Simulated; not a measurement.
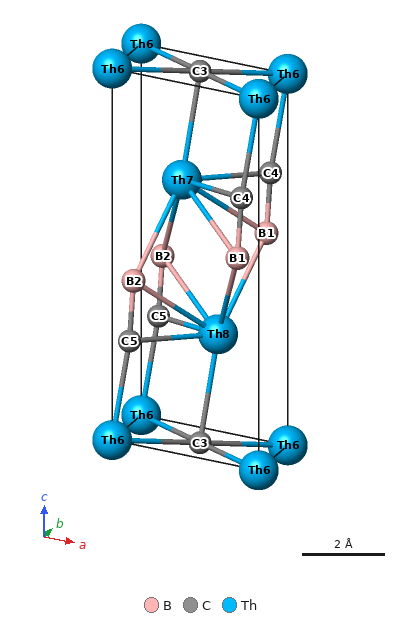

*The input geometry (ball-and-stick view of the cell of the calculation, seen slightly off an axis; atoms are numbered from 1 in the order of the input).*

## Th$_{3}$B$_{2}$C$_{3}$: density-of-states calculation

The run: density-of-states calculation of Th$_{3}$B$_{2}$C$_{3}$ (P2/m, 8 atoms in the cell). Method and program: DFT PBE+U by linear response, scalar-relativistic, plane waves, PAW, no spin polarisation.

The structure derives from a Materials Project entry. It belongs to a series of runs on one base structure; here: U by linear-response. Figures and captions count atoms from 1; the log counts them from 0 in places.

Log
```
Warning: output.stress: scf.convergence.dr2_threshold = 1e-7 eV (the SCF's general default) is looser than the 8e-10 eV advised for a printed stress (1e-10 eV for each atom of the cell: 8). What an SCF threshold leaves in a stress goes as its square root, and in the free energy as the threshold itself, and one threshold admits the most on a small cell: of the crystals measured, under no hybrid functional and no lock of the moments, on runs that ended without the residual-converged pass, on stresses that held no estimate of that error, the worst erred by over 100 MPa in a component at 1e-7 eV an atom and by under 5 at 1e-10. Set scf.convergence.dr2_threshold to 8e-10 eV or tighter. The threshold is an SCF's pass mark: one that does not reach it within its budget of iterations ends unconverged, or closes short of it on a stop that the run arms, and scf.convergence.dr2_threshold's page says what that costs each kind of run
B: projections on atomic orbitals take those of the free atom [He] 2s2 2p1, of charge +0.00 (hamiltonian.pseudopotentials.projection_atoms); the dataset's partial waves leave at most 3.0e-9 of an orbital's norm unspanned inside its sphere
C: projections on atomic orbitals take those of the free atom [He] 2s2 2p2, of charge +0.00 (hamiltonian.pseudopotentials.projection_atoms); the dataset's partial waves leave at most 3.7e-9 of an orbital's norm unspanned inside its sphere
Th: projections on atomic orbitals take those of the free atom [Xe 4f14 5d10] 5f0 6s2 6p6 6d2 7s2, of charge +0.00 (hamiltonian.pseudopotentials.projection_atoms); the dataset's partial waves leave at most 9.8e-5 of an orbital's norm unspanned inside its sphere
Engine: dft, aarch64-unknown-linux-gnu
Pseudopotentials: kind: paw
Pseudopotential: B, paw, valence charge 3, recommended cutoff 420 eV (normal), B.paw
Pseudopotential: C, paw, valence charge 4, recommended cutoff 420 eV (normal), C.paw
Pseudopotential: Th, paw, valence charge 12, recommended cutoff 420 eV (normal), Th.paw
Functional definition: PBE
  parameter kappa = 0.804
  parameter beta = 0.06672455060314922
  exchange = pbe_x(kappa = kappa, mu = beta*pi^2/3)
  correlation = pbe_c(beta = beta)
davidson cushion auto → on  (block headroom 8 < Hubbard manifold empty extent 21; pin scf.eigensolver.cushion to override)
LR-U cycle 1: input U_eff = [0.000, 0.000, 0.000] eV
Crystal: 8 atoms, lattice volume = 128.408 Å³
Basis set: ecut = 420 eV, 2489 PW (Γ), exchange–correlation on 50×54×128 points (8 copies of the dense FFT grid, shifted against one another)
Bands: 35, of which v1, the nominal top of the filled ones, is band 27 counted from 1 (26 counted from 0)
Symmetry: 4 space group operations
Space group: P2/m (ITA 10), of the structure as read, at distance tolerance 5.0e-5 Å
k-points: 72 of 192
Non-local potential: B, projectors of the file, l = 0: 2, l = 1: 2, l = 2: 1
Non-local potential: C, projectors of the file, l = 0: 2, l = 1: 2, l = 2: 1
Non-local potential: Th, projectors of the file, l = 0: 3, l = 1: 2, l = 2: 2, l = 3: 3
PAW form: soft (Blöchl's): semilocal exchange-correlation on the pseudo side does not see the compensation charge
PAW one-centre angular grid: B, 110 points (default); XC on 64 Gauss nodes
PAW one-centre angular grid: C, 110 points (default); XC on 64 Gauss nodes
PAW one-centre angular grid: Th, 590 points (default); XC on 64 Gauss nodes
Initial density: superposition of atomic densities (chi_scale 0.1, normalization cell, long waves of neutral atoms under a Hubbard term (reshape's long-wave potential 0.04 eV rms, cloud 2.90 Å wide))
Initial wavefunctions: pseudopotential atomic-orbital guess
Functional: x = pbe(κ = 0.804, μ = 0.2195149727645171), c = pbe(β = 0.06672455060314922)
iter 1 solved again at ethr=2.78e-2 eV; its pass at ethr=1.00e-1 eV (dr2=1.50e1 eV) is discarded
SCF iter   1: F=—  HF=-40772.382371 eV  |F-HF|=—  |Δ(HF+E_count)|=         —  Δρ=7.89e-2  dr2=1.49e1  ethr=2.78e-2  ⟨swp⟩=2.0  Hψ=14929  notcnv=0
preconditioner: auto → Kerker (q_TF=auto, 2.362 Å⁻¹)  [metal: Δε(μ)=0.023 eV  Ē_g=11.439 eV  σ=0.050 eV  W_gap=0.26  n_scr=24 (ndim 8)  ℏωp=22.7 eV  f_vac=0.000  D(μ)=1.55/eV (n_scr^D=4)]
SCF iter   2: F=—  HF=-40769.273976 eV  |F-HF|=—  |Δ(HF+E_count)|=    3.11e0  Δρ=3.27e-2  dr2=2.27e0  ethr=2.76e-2  ⟨swp⟩=3.0  Hψ=5892  notcnv=0
preconditioner: auto → Resta (q_TF=auto, 2.362 Å⁻¹)  ε∞=5.3  [insulator: Δε(μ)=0.053 eV  Ē_g=11.005 eV  σ=0.050 eV  W_gap=0.53  n_scr=24 (ndim 8)  ℏωp=22.7 eV  f_vac=0.000  D(μ)=1.48/eV (n_scr^D=4)  ε∞_Penn≈5.3]
SCF iter   3: F=—  HF=-40769.102922 eV  |F-HF|=—  |Δ(HF+E_count)|=   1.71e-1  Δρ=1.59e-2  dr2=6.21e-1  ethr=4.20e-3  ⟨swp⟩=6.2  Hψ=9025  notcnv=0  defer=3
SCF iter   4: F=—  HF=-40769.057441 eV  |F-HF|=—  |Δ(HF+E_count)|=   4.55e-2  Δρ=8.49e-3  dr2=2.32e-1  ethr=1.15e-3  ⟨swp⟩=5.0  Hψ=6989  notcnv=0  defer=26
iter 5 solved again at ethr=4.12e-5 eV; its pass at ethr=4.30e-4 eV (dr2=2.22e-2 eV) is discarded
SCF iter   5: F=—  HF=-40769.046750 eV  |F-HF|=—  |Δ(HF+E_count)|=   1.07e-2  Δρ=3.88e-3  dr2=2.57e-2  ethr=4.12e-5  ⟨swp⟩=6.4  Hψ=14225  notcnv=0  defer=33
eigensolver tolerance schedule calibrated: the retry pair's looser diagonalisation under-reported the residual by θ = 0.13 (0.13/decade); ethr = c·dr2/N_el runs at the constant in force after the calibration composes with the one it found (an armed cap, an earlier calibration), c = 5.8e-2
SCF iter   6: F=—  HF=-40769.044119 eV  |F-HF|=—  |Δ(HF+E_count)|=   2.63e-3  Δρ=1.54e-3  dr2=6.69e-3  ethr=2.77e-5  ⟨swp⟩=5.0  Hψ=6424  notcnv=0  defer=28
SCF iter   7: F=—  HF=-40769.043404 eV  |F-HF|=—  |Δ(HF+E_count)|=   7.15e-4  Δρ=3.71e-4  dr2=3.46e-4  ethr=7.21e-6  ⟨swp⟩=4.1  Hψ=6819  notcnv=0  defer=7
SCF iter   8: F=—  HF=-40769.043465 eV  |F-HF|=—  |Δ(HF+E_count)|=   6.09e-5  Δρ=1.60e-4  dr2=4.71e-5  ethr=3.73e-7  ⟨swp⟩=5.0  Hψ=8217  notcnv=0  defer=2
SCF iter   9: F=—  HF=-40769.043458 eV  |F-HF|=—  |Δ(HF+E_count)|=   6.56e-6  Δρ=5.49e-5  dr2=6.18e-6  ethr=5.07e-8  ⟨swp⟩=4.1  Hψ=6298  notcnv=0  defer=1
SCF iter  10: F=—  HF=-40769.043458 eV  |F-HF|=—  |Δ(HF+E_count)|=   5.15e-7  Δρ=8.85e-6  dr2=1.56e-7  ethr=6.67e-9  ⟨swp⟩=4.9  Hψ=7796  notcnv=0  defer=1
SCF iter  11: F=—  HF=-40769.043458 eV  |F-HF|=—  |Δ(HF+E_count)|=   1.79e-8  Δρ=2.60e-6  dr2=9.73e-9  ethr=1.68e-10  ⟨swp⟩=4.9  Hψ=7952  notcnv=0
SCF iter  12: F=—  HF=-40769.043458 eV  |F-HF|=—  |Δ(HF+E_count)|=  2.98e-10  Δρ=9.68e-7  dr2=2.33e-9  ethr=1.05e-11  ⟨swp⟩=5.0  Hψ=8055  notcnv=0
SCF iter  13: F=—  HF=-40769.043458 eV  |F-HF|=—  |Δ(HF+E_count)|=  2.62e-10  Δρ=4.78e-7  dr2=9.81e-10  ethr=2.51e-12  ⟨swp⟩=4.0  Hψ=6522  notcnv=0
SCF iter  14: F=—  HF=-40769.043458 eV  |F-HF|=—  |Δ(HF+E_count)|=  1.24e-10  Δρ=1.09e-7  dr2=2.71e-11  ethr=1.06e-12  ⟨swp⟩=3.8  Hψ=5397  notcnv=0
SCF iter  15: F=-40769.043458 eV  HF=-40769.043458 eV  |F-HF|=7.28e-12  |Δ(HF+E_count)|=  1.46e-11  Δρ=2.97e-8  dr2=1.73e-12  ethr=1.00e-12  ⟨swp⟩=2.0  Hψ=4976  notcnv=0
SCF 1 converged in 15 iterations: F = -40769.043458 eV  dr2 = 1.73e-12
  greatest PAW one-centre occupation: 0.979 electrons in one spin orbital (limit 2), on the Th atom at site 5 (counted from 0), in its partial waves of l = 0
LR-U reference ψ shed before the perturbed-orbit SCFs — 0.09 GiB of wavefunction and exchange-operator storage released
NSCF: frozen V_eff on 72 k-points
NSCF: frozen V_eff on 72 k-points
DFPT response loops at q = (0, 0, 0) (fractional): preconditioner auto → Kerker (q_TF=auto, 2.362 Å⁻¹) (partly filled bands, converged f_vac=0.000); β = 1.00, the filter's whole step (`scf.mixing.beta` (0.50) is not read by the response loops under this deck's `scf.mixing.preconditioner`; to damp them name `kerker` or `kerker_dos`, under which they read `scf.mixing.beta`, and type it under 1.00, their step now; both keys bind the ground state too); Broyden in place of MSR1
NSCF: frozen V_eff on 144 k-points
DFPT response loops at q = (0, -0.5, 0) (fractional): mixed as the last ones told, above
NSCF: frozen V_eff on 144 k-points
DFPT response loops at q = (-0.5, 0, 0) (fractional): mixed as the last ones told, above
NSCF: frozen V_eff on 144 k-points
DFPT response loops at q = (-0.5, -0.5, 0) (fractional): mixed as the last ones told, above
LR-U cycle 1: largest |computed − input| of the U and V asked for = 2.3373 eV
LR-U result after 1 cycle(s), on the 2×2×1 q mesh at shift [0, 0, 0]:
  orbit [5]: n₀ = 0.5743, χ₀ = -0.2052 eV⁻¹, χ = -0.1389 eV⁻¹, U = 2.310 eV (written back: yes)
  orbit [6, 7]: n₀ = 0.5436, χ₀ = -0.2201 eV⁻¹, χ = -0.1450 eV⁻¹, U = 2.337 eV (written back: yes)
  q = [0.0000, 0.0000, 0.0000], weight 0.2500: sites [5, 6] shifted on 72 pairs of k-points with 35 bands, 12 passes, the loops' stops and last bands leave some 5.7e-5 eV⁻¹ in χ
  q = [0.0000, -0.5000, 0.0000], weight 0.2500: sites [5, 6] shifted on 72 pairs of k-points with 35 bands, 12 passes, the loops' stops and last bands leave some 5.4e-5 eV⁻¹ in χ
  q = [-0.5000, 0.0000, 0.0000], weight 0.2500: sites [5, 6] shifted on 72 pairs of k-points with 35 bands, 12 passes, the loops' stops and last bands leave some 5.4e-5 eV⁻¹ in χ
  q = [-0.5000, -0.5000, 0.0000], weight 0.2500: sites [5, 6] shifted on 72 pairs of k-points with 35 bands, 12 passes, the loops' stops and last bands leave some 5.2e-5 eV⁻¹ in χ
SCF iter   1: F=—  HF=-40771.229529 eV  |F-HF|=—  |Δ(HF+E_count)|=         —  Δρ=8.20e-2  dr2=1.61e1  ethr=3.10e-3  ⟨swp⟩=5.5  Hψ=11371  notcnv=0  defer=4
preconditioner: auto → Kerker (q_TF=auto, 2.362 Å⁻¹)  [metal: Δε(μ)=0.013 eV  Ē_g=11.946 eV  σ=0.050 eV  W_gap=0.15  n_scr=24 (ndim 8)  ℏωp=22.7 eV  f_vac=0.000  D(μ)=1.73/eV (n_scr^D=4)]
SCF iter   2: F=—  HF=-40767.924279 eV  |F-HF|=—  |Δ(HF+E_count)|=    3.31e0  Δρ=3.16e-2  dr2=1.88e0  ethr=3.10e-3  ⟨swp⟩=3.6  Hψ=5213  notcnv=0  defer=227
SCF iter   3: F=—  HF=-40767.464907 eV  |F-HF|=—  |Δ(HF+E_count)|=   4.59e-1  Δρ=1.31e-2  dr2=3.32e-1  ethr=3.10e-3  ⟨swp⟩=3.1  Hψ=4030  notcnv=0  defer=224
SCF iter   4: F=—  HF=-40767.412273 eV  |F-HF|=—  |Δ(HF+E_count)|=   5.26e-2  Δρ=4.11e-3  dr2=2.79e-2  ethr=6.14e-4  ⟨swp⟩=3.8  Hψ=4563  notcnv=0  defer=213
SCF iter   5: F=—  HF=-40767.410239 eV  |F-HF|=—  |Δ(HF+E_count)|=   2.03e-3  Δρ=1.22e-3  dr2=3.68e-3  ethr=5.16e-5  ⟨swp⟩=2.0  Hψ=3641  notcnv=0  defer=213
SCF iter   6: F=—  HF=-40767.410223 eV  |F-HF|=—  |Δ(HF+E_count)|=   1.62e-5  Δρ=2.99e-4  dr2=1.65e-4  ethr=6.81e-6  ⟨swp⟩=2.4  Hψ=3052  notcnv=0  defer=213
SCF iter   7: F=—  HF=-40767.410224 eV  |F-HF|=—  |Δ(HF+E_count)|=   1.61e-6  Δρ=5.62e-5  dr2=3.80e-6  ethr=3.06e-7  ⟨swp⟩=2.5  Hψ=3999  notcnv=0  defer=213
SCF iter   8: F=—  HF=-40767.410226 eV  |F-HF|=—  |Δ(HF+E_count)|=   1.12e-6  Δρ=1.25e-5  dr2=3.08e-7  ethr=7.05e-9  ⟨swp⟩=2.1  Hψ=3805  notcnv=0  defer=213
SCF iter   9: F=-40767.410226 eV  HF=-40767.410226 eV  |F-HF|=5.20e-9  |Δ(HF+E_count)|=   5.79e-9  Δρ=2.43e-6  dr2=1.32e-8  ethr=1.85e-10  ⟨swp⟩=24.2  Hψ=24602  notcnv=0
SCF 2 converged in 9 iterations: F = -40767.410226 eV  dr2 = 1.32e-8
SCF converged after 9 iterations
Free energy (F): -40767.410226 eV
Harris-Foulkes:  -40767.410226 eV  (|F-HF|=5.20e-9)
Internal energy: -40767.408202 eV  (E = F + TS)
E sigma→0 (E₀):  -40767.409214 eV
Entropy (-TS):   -0.002024 eV (-0.253 meV/atom)
Fermi energy:    14.034225 eV
--- Per-component energies (eV) ---
  E_band       = 91.441570
  E_kinetic    = 1033.707526
  E_local      = -1145.917456  (includes V_loc(G=0)·N_el)
  E_nonlocal   = 571.068040
  E_hartree    = 289.291670
  E_xc         = -1378.319040
  E_vxc        = -791.236216  (∫ρ·V_xc dr)
  E_hubbard    = 1.437184  (on-site DFT+U / exact-exchange correction)
  E_vhub       = 1.381832  (the Hubbard potential's part of the band-sum identity)
  E_paw        = -36593.350445  (= ΣΔE_a)
  E_vpaw       = -156.144538  (= ΣTr[D̂ρ^β])
  E_aug_tail   = 0.000012  (compensation charges beyond the density's cutoff)
  E_ewald      = -3545.325692
  E_smearing   = -0.002024  (= −TS)
  E_closure    = 0.000000  (closes the sum)
  Σ components = -40767.410226   (vs F -40767.410226, Δ=0.00e0)
--- Forces (eV/Å), atoms counted from 1 ---
  atom   1  B     -0.01891677    -0.00000000    -0.05759408
  atom   2  B      0.01891677     0.00000000     0.05759408
  atom   3  C      0.00000000     0.00000000    -0.00000000
  atom   4  C      0.00318965    -0.00000000    -0.03707217
  atom   5  C     -0.00318965     0.00000000     0.03707217
  atom   6  Th     0.00000000     0.00000000     0.00000000
  atom   7  Th     0.00408442     0.00000000    -0.02781414
  atom   8  Th    -0.00408442    -0.00000000     0.02781414
  max |Σ_I F_I| component: 3.47e-18 eV/Å
--- Stress (GPa, compression-positive) ---
        2.482694       0.000000       0.086300
        0.000000       1.756924      -0.000000
        0.086300      -0.000000       1.428887
  P = ⅓ Tr σ = 1.8895 GPa (18.895 kbar)
--- Band table (eV; the first three rows and the last of 72) ---
  k-point 0: bands = ["-25.2004", "-25.1792", "-24.4717", "-3.5293", "-3.4785", "-2.9527", "-2.8438", "-2.8386", "-2.8160", "-2.4084", "-2.1218", "-2.0511", "1.8917", "2.7192", "4.7463", "7.1156", "10.4197", "11.1984", "11.7034", "11.9016", "12.1365", "12.5097", "12.7115", "12.7160", "13.1592", "13.7627", "13.9175", "13.9668", "14.1418", "14.3830", "15.6947", "16.0244", "16.8486", "17.2365", "17.2915"]
  k-point 1: bands = ["-25.1988", "-25.1808", "-24.4717", "-3.6818", "-3.2520", "-2.9386", "-2.8633", "-2.8605", "-2.7883", "-2.5001", "-2.1192", "-2.0534", "2.0087", "2.5962", "4.7833", "7.1894", "9.9377", "11.4371", "11.7093", "11.9380", "12.1979", "12.5684", "12.5861", "12.9074", "13.1228", "13.7034", "13.8917", "13.9645", "14.2582", "14.3372", "15.7260", "16.4180", "16.7216", "16.9602", "17.6001"]
  k-point 2: bands = ["-25.1970", "-25.1827", "-24.4716", "-3.7434", "-3.0824", "-2.9109", "-2.8906", "-2.8764", "-2.7694", "-2.6282", "-2.1166", "-2.0557", "2.2340", "2.3658", "4.8193", "7.2744", "9.5975", "11.4823", "11.7151", "12.0516", "12.1663", "12.6363", "12.6427", "12.8065", "13.3842", "13.5763", "13.8750", "13.8897", "14.0537", "14.6365", "15.8551", "16.4623", "16.9670", "17.0054", "17.2846"]
  k-point 71: bands = ["-25.0986", "-25.0929", "-24.3831", "-3.7950", "-3.7478", "-3.7429", "-3.6587", "-3.0328", "-2.9441", "-2.8931", "-2.8060", "-2.6889", "2.3806", "2.4785", "4.9473", "7.5789", "9.1524", "10.6212", "11.0590", "11.8743", "12.0091", "12.4406", "12.5037", "13.1266", "13.1921", "13.4878", "14.2730", "14.6463", "15.5550", "15.7444", "16.5924", "17.1783", "17.5071", "17.5217", "17.5767"]
Occupation matrices written to [file]
--- Löwdin populations: 8 sites ---
  site symbol       q [e]
     0      B      3.2388
     1      B      3.2388
     2      C      4.5607
     3      C      4.4749
     4      C      4.4749
     5     Th     11.4098
     6     Th     11.2458
     7     Th     11.2458
  spilling = 0.002046 (of n_electrons = 54.000000)
--- Occupation matrices: 3 shells (run DFT+U table (all-electron-ortho-atomic); ε = 1.04e-3) ---
  Th5 f_5F: site group C2h (2/m)
  Th5 f_5F -      Tr n = 0.2250  λ = 0.008 0.018 0.022 0.023 0.045 0.049 0.060  [z(x2-y2) 1.00 (A2u 1.00) Bu(1.00) | xyz 0.76 (T2u 1.00) Au(1.00) | yz2 0.42 (T2u 1.00) Au(1.00) | x(x2-3y2) 0.52 (T2u 0.98) Bu(1.00) | y(3x2-y2) 0.58 (T1u 0.99) Au(1.00) | xz2 0.52 (T1u 0.98) Bu(1.00) | z3 1.00 (T1u 1.00) Bu(1.00)]
  Th6 f_5F: site group Cs (m)
  Th6 f_5F -      Tr n = 0.2081  λ = 0.015 0.020 0.021 0.025 0.033 0.044 0.050  [xz2 0.72 A'(1.00) | 2× z(x2-y2) 0.47 A'(0.50) | z3 0.92 A'(1.00) | xyz 0.95 A''(1.00) | x(x2-3y2) 0.71 A'(1.00) | y(3x2-y2) 0.53 A''(1.00)]
  Th7 f_5F: site group Cs (m)
  Th7 f_5F -      Tr n = 0.2081  λ = 0.015 0.020 0.021 0.025 0.033 0.044 0.050  [xz2 0.72 A'(1.00) | 2× z(x2-y2) 0.47 A'(0.50) | z3 0.92 A'(1.00) | xyz 0.95 A''(1.00) | x(x2-3y2) 0.71 A'(1.00) | y(3x2-y2) 0.53 A''(1.00)]
  Tr n, λ and their labels are of the run-group-symmetrised matrices; stabiliser: 8 of 8 elements of G0×{1,Θ} (closed), max defect 2.9e-16 at τ = 2.2e-4
```

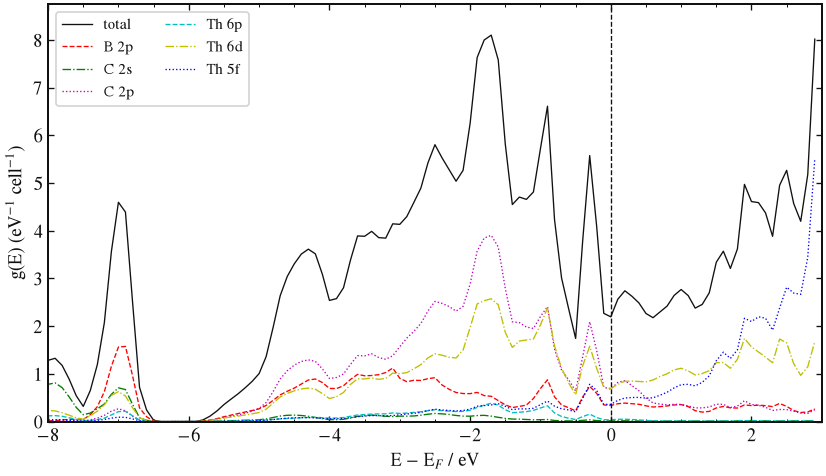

*Density of states (projected on Löwdin-orthogonalised atomic shells), with energies from the Fermi level.*

There are states at the Fermi level: a metal at this level of theory.

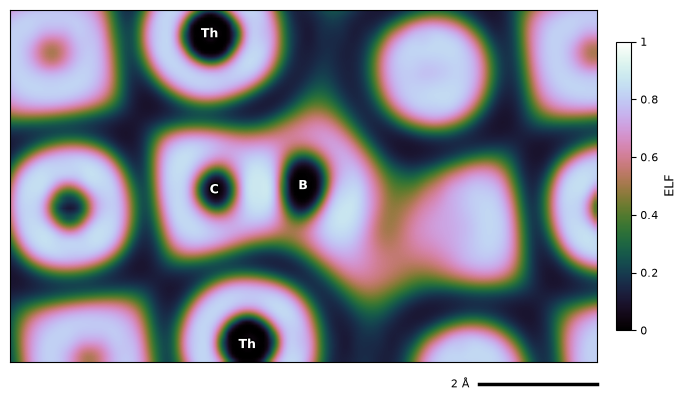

*ELF on the (110) plane of the conventional cell.*

Atoms in the plane: B, C and Th. Th–B (2.85 Å): the ELF peaks at about 0.50 in the valence shell of B, 0.8 Å from its nucleus, and drops to about 0.15 between the two atoms; a polar contact without a shared pair, in a metal. Th–C (2.68 Å): the ELF peaks at about 0.75 in the valence shell of C, 0.7 Å from its nucleus, and drops to about 0.20 between the two atoms; a polar contact without a shared pair, in a metal. Th–B (3.03 Å): the ELF peaks at about 0.65 in the valence shell of B, 0.8 Å from its nucleus, and drops to about 0.15 between the two atoms (a polar contact without a shared pair, in a metal). The strong features right at Th lie inside the PAW spheres (semicore, d or f shells) and say nothing about bonding. In a PAW calculation such maps are meaningful between the atoms, not at the nuclei.

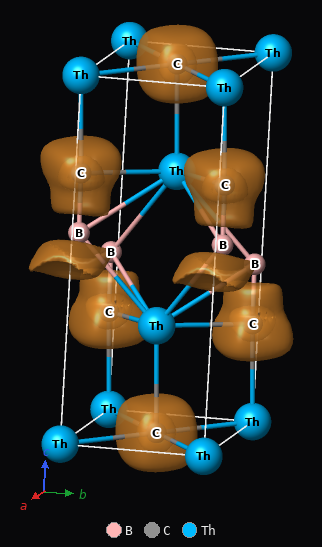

*Isosurface of the ELF at 0.7 (orange), seen slightly off an axis. Core shells and regions of very low density are left out. Sticks mark near contacts. The outline is the cell set on symmetry axes.*

Along the contacts the grid gives the following. B–C (1.51 Å): the ELF peaks at about 0.90 between the atoms (localised, shared-pair bonding). B–B (1.67 Å): the ELF peaks at about 0.90 between the atoms (a shared electron pair).

The run was set up as follows.

Input
```yaml
crystal:
  lattice:
    - [3.7175433287, 0.0, -0.0061449762]
    - [0.0, 3.7907188179, 0.0]
    - [-1.5714053939, 0.0, 9.1145981903]
  atoms:
    - { symbol: B, position: [0.8548038992, 0.0, 0.5595455077] }
    - { symbol: B, position: [0.1451961008, 0.0, 0.4404544923] }
    - { symbol: C, position: [0.5, 0.5, 0.0] }
    - { symbol: C, position: [0.8823105532, 0.0, 0.7239850859] }
    - { symbol: C, position: [0.1176894468, 0.0, 0.2760149141] }
    - { symbol: Th, position: [0.0, 0.0, 0.0] }
    - { symbol: Th, position: [0.3765884426, 0.5, 0.6978627001] }
    - { symbol: Th, position: [0.6234115574, 0.5, 0.3021372999] }
basis:
  ecutwfc: 420
  ecutrho_ratio: 4
kpoints:
  mp_grid: { grid: [8, 6, 4] }
hamiltonian:
  xc: pbe
  hubbard:
    sites: [{ species: Th, l: f, u_eff: linear-response }]
    lr: { qmesh: [2, 2, 1] }
scf:
  occupations: { method: gaussian, width: 0.05 }
output:
  forces: true
  stress: true
  eigenvalues: true
  populations: true
  hubbard: { sites: [{ species: Th, l: f }] }
  dos: { projected: true, de: 0.02 }
  write_density: true
  write_potential: true
  elf: true
  volumetric_format: npy
```

Launched with:
```bash
dft run input.yaml --threads 8 --pin off --max-ram 12288MiB --backend cpu --events-out ev --progress --plain --runs-dir out
```

Summary

| quantity | value |
| --- | --- |
| outcome | converged |
| space group (tolerance 0.01 Å) | P2/m (10) |
| electrons treated | 54 |
| free energy | −40767.4102 eV |
| Fermi energy | 14.034 eV |
| gap on the k-point mesh | none (metallic) |
| pressure | 1.89 GPa |
| largest force (length of the vector) | 0.061 eV/Å |
| hardware | 8 threads of Arm Neoverse V2, 24 GiB of memory available, shared host |
| wall time | 79 s (CPU time 10 min) |
| peak memory | 1.5 GiB |

Notes

The program warns: the SCF threshold is looser than advised for the printed stress. Spin–orbit coupling is left out, which matters for Th.
